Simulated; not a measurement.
Run report: CH4BrClMg, single-point calculation

CH4BrClMg, computed with RHF/STO-3G.

The geometry is the product side of a reaction. The reaction was set up to form Mg1–Br5 and C2–H4 and to break Mg1–C2 and H4–Br5 (atoms counted from 1 in the order of the input); sticks are drawn by distance alone. The geometry comes from this level: PBE0-D4/def2-TZVP.

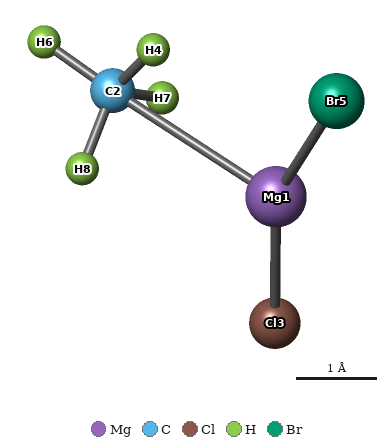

**Figure 1.** The structure as given in the input (ball-and-stick view, seen at a tilt; atoms are numbered from 1 in the order of the input). Sticks mark near contacts. Bond lengths as drawn: Br–Mg 2.34 Å, Cl–Mg 2.19 Å, C–H 1.09 to 1.10 Å and C–Mg 2.56 Å.

### Summary

- outcome: converged
- total energy: −88064.0048 eV
- SCF solution under orbital rotations: stable
- hardware: 4 threads of Arm Neoverse V2, 23 GiB of memory available, shared host
- peak memory: 0.45 GiB

### Input file
```yaml
crystal:
  periodic: [false, false, false]
  atoms:
    - {symbol: Mg, position_ang: [-0.884145, -0.361627, -1.163212]}
    - {symbol: C, position_ang: [0.630962, 0.232004, 0.818978]}
    - {symbol: Cl, position_ang: [-0.277115, -2.435957, -1.489488]}
    - {symbol: H, position_ang: [-0.054987, 1.056981, 0.597886]}
    - {symbol: Br, position_ang: [-2.077034, 1.616493, -1.531655]}
    - {symbol: H, position_ang: [1.245738, 0.550167, 1.659504]}
    - {symbol: H, position_ang: [0.108202, -0.679703, 1.122866]}
    - {symbol: H, position_ang: [1.308278, 0.021643, -0.014779]}
basis:
  gaussian: {orbitals: STO-3G}
hamiltonian: {xc: hf}
```

Run as:
```bash
dft run in.yaml --threads 4 --pin off --events-out ev --progress --plain --max-ram 9574MiB
```

### What the program printed
```
Functional definition: HF
  name "HF"
  cite "Fock, Z. Phys. 61, 126 (1930) doi:10.1007/BF01340294"
  parent pbe
  exchange = exact_x
  correlation = 0
478 factors; integrals over basis functions are off by at most 1.5e-4 eV
mean field evaluation 1: about -88061.9124 eV, gradient 2.0e1 eV
mean field evaluation 2: about -88062.2344 eV, gradient 2.1e1 eV
mean field evaluation 4: about -88063.9953 eV, gradient 7.2e-1 eV
mean field evaluation 8: about -88064.0048 eV, gradient 3.2e-5 eV
mean field -88064.00476405 eV, -3236.2924831526 hartree, gradient 1.1e-5 eV, S^2 0.000000; 0 other end points of the search recorded, 0 dependent functions left out
reference -88064.00476405 eV, -3236.2924831526 hartree; 37, 37 occupied and 8, 8 virtual orbitals, 478 factors
Total energy: -88064.00476405 eV, -3236.2924831526 hartree
```

The run behind this (8 atoms in its input) took 0.15 s of wall time on 4 threads of Arm Neoverse V2. The machine was shared with other jobs. The program was a development build.
